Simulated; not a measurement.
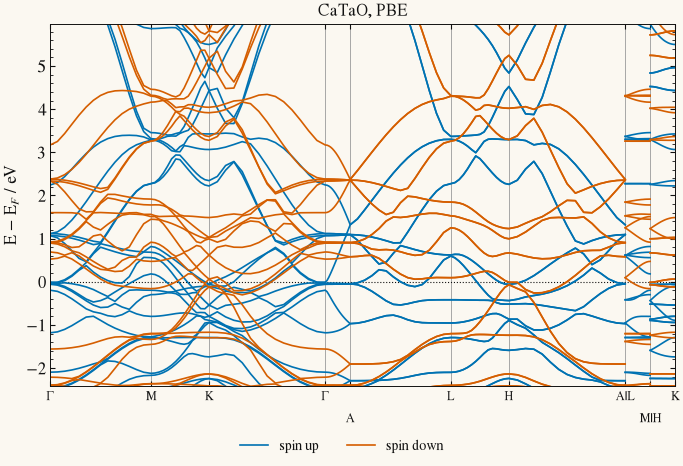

What does this figure show?

Band structure of CaTaO, space group P6_3/mmc (No. 194), 6 atoms in the cell. Level of theory: DFT PBE, scalar-relativistic, plane waves, PAW, spin-polarised, 12×12×4 k mesh, 420 eV cutoff. Energies are counted from the Fermi level.

A metal: bands cross the Fermi level along this path. At M the nearest levels lie 0.16 eV below and 0.18 eV above the Fermi level.

The structure is an invented one, so it need not be a known or stable phase. A lower state was found for this cell. Spin-orbit coupling is left out, which matters for Ta.

Cost: the run behind this (3 SCF iterations) needed 2.9 min on one thread of Intel Xeon Platinum 8259CL (Skylake/Cascade Lake). Shared host; development build.
